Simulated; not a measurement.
**Optical response of WI2O2**

Aim: the dielectric function of WI2O2, and the optical constants that follow from it.

Calculated with an electronic-structure code; DFT, PBE, plane-wave PAW, default files, scalar-relativistic, independent-particle optical response without local fields.

## Step 1: The structure

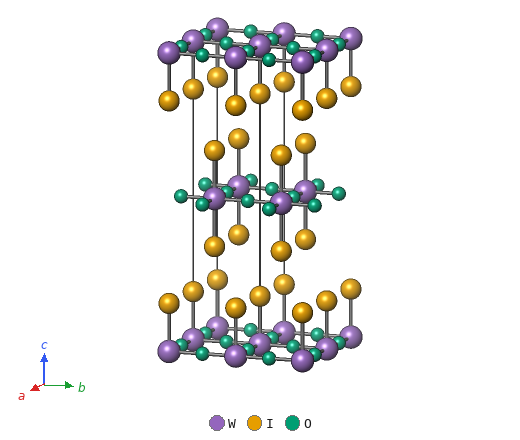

Start, viewed slightly off an axis; tungsten purple, iodine orange, oxygen teal. 2×2×1 cells are drawn. This picture shows the conventional cell, with its axes. Some periodic images of atoms are drawn too.

## Step 2: Ground state and bands

First the ground state: is it a metal or has it a gap?

This step: DFT, PBE, plane-wave PAW, default files, scalar-relativistic, ground state.

input.yaml reads:

```yaml
crystal:
  lattice:
    - [-1.8742, 1.95245, 8.31415]
    - [1.8742, -1.95245, 8.31415]
    - [1.8742, 1.95245, -8.31415]
  atoms:
    - { symbol: W, position: [0.0, 0.0, 0.0] }
    - { symbol: I, position: [0.83928, 0.83928, 0.0] }
    - { symbol: I, position: [0.16072, 0.16072, 0.0] }
    - { symbol: O, position: [0.0, 0.5, 0.5] }
    - { symbol: O, position: [0.5, 0.0, 0.5] }
kpoints:
  mp_grid: { grid: [8, 8, 8] }
  band_path:
    path:
      - [[0.0, 0.0, 0.0], [-0.26270387, 0.26270387, 0.26270387], [-0.02649069, 0.02649069, 0.49891705], [0.0, 0.0, 0.5], [0.25, 0.25, 0.25], [0.0, 0.5, 0.0], [0.26270387, 0.73729613, -0.26270387], [0.5, 0.5, -0.5], [0.0, 0.0, 0.0], [0.26378682, -0.26378682, 0.26378682], [0.5, 0.0, 0.0], [0.25, 0.25, 0.25]]
      - [[0.02649069, -0.02649069, 0.50108295], [0.26378682, -0.26378682, 0.26378682]]
      - [[0.73621318, 0.26378682, -0.26378682], [0.5, 0.5, -0.5]]
    npoints: 4
scf:
  occupations: { method: fermi_dirac, width: 0.05 }
  n_extra_bands: 9
hamiltonian:
  xc: pbe
  pseudopotentials: { kind: paw }
output:
  forces: true
  stress: true
  populations: true
  write_bands: true
  write_density: true
  write_potential: true
  elf: true
  volumetric_format: npy
```

Started as:

```
dft run input.yaml --threads 4 --pin off --max-ram 8192MiB --backend cpu --events-out ev --progress --plain --runs-dir out
```

Numbers of over 12 decimals in the logs are rounded to 6 here.

The program printed:

```text
basis.fft_grid_basis auto: the FFT boxes are laid along the combinations [[1, -1, 0], [0, 1, 0], [0, 1, 1]] of the cell's own vectors, 5.413, 8.744 and 3.748 Å long. The dense box has 40×60×27 points. Along the cell's own vectors, as sized, it would have 60×60×60, 3.33 times as many. Of the 8 symmetry operations that the crystal satisfies within crystal.symmetry.tolerance (time reversal apart; of a slab, those that k [...]
scf.n_extra_bands = 9 over 30 filled bands (N_el = 60.0): the run solves 39 bands
Engine: dft, aarch64-unknown-linux-gnu
Pseudopotentials: kind: paw
Pseudopotential: W, paw, valence charge 14, recommended cutoff 420 eV (normal), W.paw
Pseudopotential: I, paw, valence charge 17, recommended cutoff 420 eV (normal), I.paw
Pseudopotential: O, paw, valence charge 6, recommended cutoff 420 eV (normal), O.paw
Functional definition: PBE
  parameter kappa = 0.804
  parameter beta = 0.066725
  exchange = pbe_x(kappa = kappa, mu = beta*pi^2/3)
  correlation = pbe_c(beta = beta)
Crystal: 5 atoms, lattice volume = 121.695 Å³
Basis set: ecut = 420 eV, 2383 PW (Γ), FFT grids on a1−a2, a2, a2+a3, exchange–correlation on 80×120×54 points (8 copies of the dense FFT grid, shifted against one another)
Bands: 39, of which v1, the nominal top of the filled ones, is band 30 counted from 1 (29 counted from 0)
Symmetry: 8 space group operations
Space group: Immm (ITA 71), of the structure as read, at distance tolerance 5.0e-5 Å
k-points: 95 of 512
Non-local potential: W, projectors of the file, l = 0: 3, l = 1: 2, l = 2: 2, l = 3: 1
Non-local potential: I, projectors of the file, l = 0: 2, l = 1: 2, l = 2: 2, l = 3: 2
Non-local potential: O, projectors of the file, l = 0: 2, l = 1: 2, l = 2: 1
PAW form: soft (Blöchl's): semilocal exchange-correlation on the pseudo side does not see the compensation charge
PAW one-centre angular grid: W, 590 points (default); XC on 64 Gauss nodes
PAW one-centre angular grid: I, 590 points (default); XC on 64 Gauss nodes
PAW one-centre angular grid: O, 110 points (default); XC on 64 Gauss nodes
Initial density: superposition of atomic densities (neutral atoms: chi_scale 0, normalization atom), corrected by the library's trained network
Initial wavefunctions: pseudopotential atomic-orbital guess
Functional: x = pbe(κ = 0.804, μ = 0.219515), c = pbe(β = 0.066725)
SCF iter   1: F=—  HF=-26546.705853 eV  |F-HF|=—  |Δ(HF+E_count)|=         —  Δρ=5.09e-3  dr2=1.32e-1  ethr=1.77e-3  ⟨swp⟩=7.3  Hψ=17021  notcnv=0  defer=60
preconditioner: auto → LDOS  [insulator: Δε(μ)=0.306 eV  Ē_g=11.507 eV  σ=0.050 eV  W_gap=0.50  n_scr=26 (ndim 8)  ℏωp=19.0 eV  f_vac=0.100  D(μ)=0.44/eV (n_scr^D=2)  ε∞_Penn≈3.7  β→1.0]
SCF iter   2: F=—  HF=-26547.219942 eV  |F-HF|=—  |Δ(HF+E_count)|=   5.14e-1  Δρ=2.90e-2  dr2=5.75e0  ethr=2.19e-4  ⟨swp⟩=4.2  Hψ=8651  notcnv=0  defer=293  recentre
SCF iter   3: F=—  HF=-26546.694969 eV  |F-HF|=—  |Δ(HF+E_count)|=   5.25e-1  Δρ=3.34e-3  dr2=4.39e-2  ethr=2.19e-4  ⟨swp⟩=4.9  Hψ=9326  notcnv=0  defer=174
SCF iter   4: F=—  HF=-26546.690012 eV  |F-HF|=—  |Δ(HF+E_count)|=   4.96e-3  Δρ=1.72e-3  dr2=4.38e-3  ethr=7.32e-5  ⟨swp⟩=1.7  Hψ=4579  notcnv=0  defer=180
SCF iter   5: F=—  HF=-26546.689487 eV  |F-HF|=—  |Δ(HF+E_count)|=   5.25e-4  Δρ=6.89e-4  dr2=1.50e-3  ethr=7.30e-6  ⟨swp⟩=2.0  Hψ=5053  notcnv=0  defer=180
SCF iter   6: F=—  HF=-26546.689246 eV  |F-HF|=—  |Δ(HF+E_count)|=   2.42e-4  Δρ=2.24e-4  dr2=1.44e-4  ethr=2.51e-6  ⟨swp⟩=1.0  Hψ=3460  notcnv=0  defer=180
SCF iter   7: F=—  HF=-26546.689220 eV  |F-HF|=—  |Δ(HF+E_count)|=   2.57e-5  Δρ=4.89e-5  dr2=4.54e-6  ethr=2.40e-7  ⟨swp⟩=2.0  Hψ=3937  notcnv=0  defer=180
SCF iter   8: F=—  HF=-26546.689184 eV  |F-HF|=—  |Δ(HF+E_count)|=   3.60e-5  Δρ=2.58e-5  dr2=8.12e-7  ethr=7.57e-9  ⟨swp⟩=2.0  Hψ=4723  notcnv=0  defer=181
SCF iter   9: F=—  HF=-26546.689184 eV  |F-HF|=—  |Δ(HF+E_count)|=   8.39e-8  Δρ=1.12e-5  dr2=2.17e-7  ethr=1.35e-9  ⟨swp⟩=2.0  Hψ=4721  notcnv=0  defer=181
SCF iter  10: F=-26546.689184 eV  HF=-26546.689184 eV  |F-HF|=1.40e-8  |Δ(HF+E_count)|=   1.69e-8  Δρ=3.39e-6  dr2=1.87e-8  ethr=1.67e-10  ⟨swp⟩=17.2  Hψ=27999  notcnv=0
SCF 1 converged in 10 iterations: F = -26546.689184 eV  dr2 = 1.87e-8
  greatest PAW one-centre occupation: 1.000 electrons in one spin orbital (limit 2), on the W atom at site 0 (counted from 0), in its partial waves of l = 0
NSCF: frozen V_eff on 55 k-points
SCF converged after 10 iterations
Free energy (F): -26546.689184 eV
Harris-Foulkes:  -26546.689184 eV  (|F-HF|=1.40e-8)
Internal energy: -26546.683195 eV  (E = F + TS)
E sigma→0 (E₀):  -26546.686190 eV
Entropy (-TS):   -0.005988 eV (-1.198 meV/atom)
Fermi energy:    7.156602 eV
--- Per-component energies (eV) ---
  E_band       = -1064.459002
  E_kinetic    = 1172.421315
  E_local      = -6490.957880  (includes V_loc(G=0)·N_el)
  E_nonlocal   = -87.789890
  E_hartree    = 3023.960231
  E_xc         = -667.421145
  E_vxc        = -679.823818  (∫ρ·V_xc dr)
  E_paw        = -18509.060307  (= ΣΔE_a)
  E_vpaw       = -1026.231819  (= ΣTr[D̂ρ^β])
  E_aug_tail   = 0.004941  (compensation charges beyond the density's cutoff)
  E_ewald      = -4987.840462
  E_smearing   = -0.005988  (= −TS)
  E_closure    = 0.000000  (closes the sum)
  Σ components = -26546.689184   (vs F -26546.689184, Δ=0.00e0)
--- Forces (eV/Å), atoms counted from 1 ---
  atom   1  W      0.00000000     0.00000000     0.00000000
  atom   2  I      0.00000000     0.00000000    -0.37920563
  atom   3  I      0.00000000     0.00000000     0.37920563
  atom   4  O      0.00000000     0.00000000     0.00000000
  atom   5  O      0.00000000     0.00000000     0.00000000
  max |Σ_I F_I| component: 1.11e-16 eV/Å
--- Stress (GPa, compression-positive) ---
        6.152322       0.000000       0.000000
        0.000000      -5.033460       0.000000
        0.000000       0.000000       4.617003
  P = ⅓ Tr σ = 1.9120 GPa (19.120 kbar)
--- Band table (eV; the first three rows and the last of 95) ---
  k-point 0: bands = [... 26 lower, 5.3577, 6.2526, 6.6150, 6.8071, 7.1298, 7.5064, 7.7098, 9.4984, ... 5 higher]
  k-point 1: bands = [... 26 lower, 5.7292, 6.0154, 6.3375, 6.6061, 7.5916, 7.6921, 7.8088, 9.7091, ... 5 higher]
  k-point 2: bands = [... 26 lower, 5.3955, 5.4205, 5.6007, 5.7950, 8.3610, 8.6103, 9.2962, 10.1421, ... 5 higher]
  k-point 94: bands = [... 26 lower, 5.3435, 5.4825, 6.2495, 6.6150, 6.6258, 7.9785, 8.1648, 10.1648, ... 5 higher]
--- Löwdin populations: 5 sites ---
  site symbol       q [e]
     0      W     12.6007
     1      I     17.0416
     2      I     17.0416
     3      O      6.5427
     4      O      6.5926
  spilling = 0.003012 (of n_electrons = 60.000000)
```

Elapsed: 16 s, on 4 threads of Arm Neoverse V1, shared host; peak memory 0.67 GiB.

The column dr2 measures how far the density is from self-consistency, as an energy; F and HF (Harris–Foulkes) agree once it is small.

Numbers from this step:

* free energy: -26546.6892 eV
* Fermi energy: 7.157 eV
* electrons: 60
* symmetry operations: 8
* pressure: 1.912 GPa
* volume: 121.7 Å³
* gap on the path: 0 eV

There are states at the Fermi level within the smearing, so the occupations stay smeared and the carriers get a Drude term. The cell is left with a pressure of 1.9 GPa and forces up to 0.38 eV/Å, as it stands unrelaxed at this level.

Electronic bands along the path, in eV, zero at the Fermi level; # counts the bands kept:

```csv
point,#10,#11,#12,#13,#14,#15,#16,#17
Γ,-1.80,-0.90,-0.54,-0.35,-0.03,0.35,0.55,2.34
X,-2.77,-1.65,-1.40,-0.29,0.85,2.85,2.98,3.10
L,-2.20,-2.02,-1.68,-1.63,2.40,2.89,3.53,4.12
T,-2.21,-2.04,-1.67,-1.64,2.42,2.92,3.52,4.15
W,-2.04,-1.96,-1.76,-1.67,2.42,2.91,3.50,4.15
R,-2.51,-1.66,-1.46,-0.26,0.83,2.80,3.00,3.18
X1,-2.77,-1.65,-1.40,-0.29,0.85,2.85,2.98,3.10
Z,-1.81,-1.67,-0.91,-0.54,-0.53,0.82,1.01,3.01
Γ,-1.80,-0.90,-0.54,-0.35,-0.03,0.35,0.55,2.34
Y,-2.70,-1.58,-1.39,-0.05,0.98,2.35,2.43,3.19
S,-2.25,-1.58,-1.52,-0.02,0.96,2.33,2.45,3.23
W,-2.04,-1.96,-1.76,-1.67,2.42,2.91,3.50,4.15
jump to L1,-2.20,-2.02,-1.68,-1.63,2.40,2.89,3.53,4.12
Y,-2.70,-1.58,-1.39,-0.05,0.98,2.35,2.43,3.19
jump to Y1,-2.70,-1.58,-1.39,-0.05,0.98,2.35,2.43,3.19
Z,-1.81,-1.67,-0.91,-0.54,-0.53,0.82,1.01,3.01
```

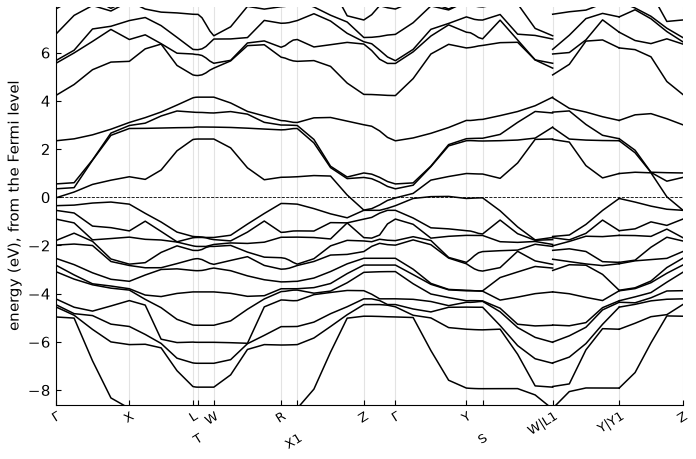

Electronic bands along the path.

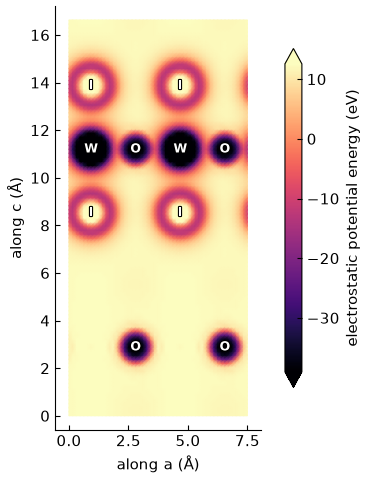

Electrostatic potential energy in the ac plane of the conventional cell at fractional y = 0.000, with atoms of W and I and O within 0.2 Å of it. With pseudopotentials it is smooth inside the atoms' cores, unlike the true potential. The map starts off the cell's origin, so that atoms lie inside it.

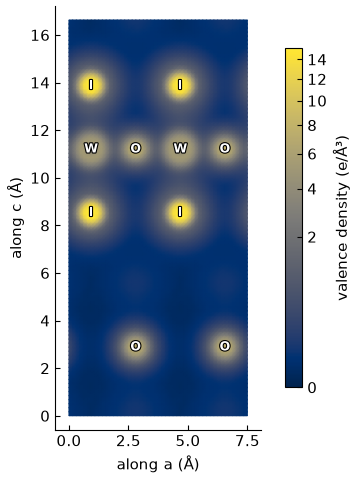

Valence density in the ac plane of the conventional cell at fractional y = 0.000, with atoms of W and I and O within 0.2 Å of it. It is the smooth field of the valence electrons, not physical close to the nuclei. The map starts off the cell's origin, so that atoms lie inside it. The colour scale is stretched toward low values.

(Continued in part 2 of 2.)

[Logs are printed without paths, hosts, clocks, repeated set-up lines and the standing remarks that a program may print on its own settings, such as how far it seeks lower states.]

[Hosts, paths, dates, database ids (printed as entryN), source tags and the programs' standing remarks are cut or masked in the printed files.]
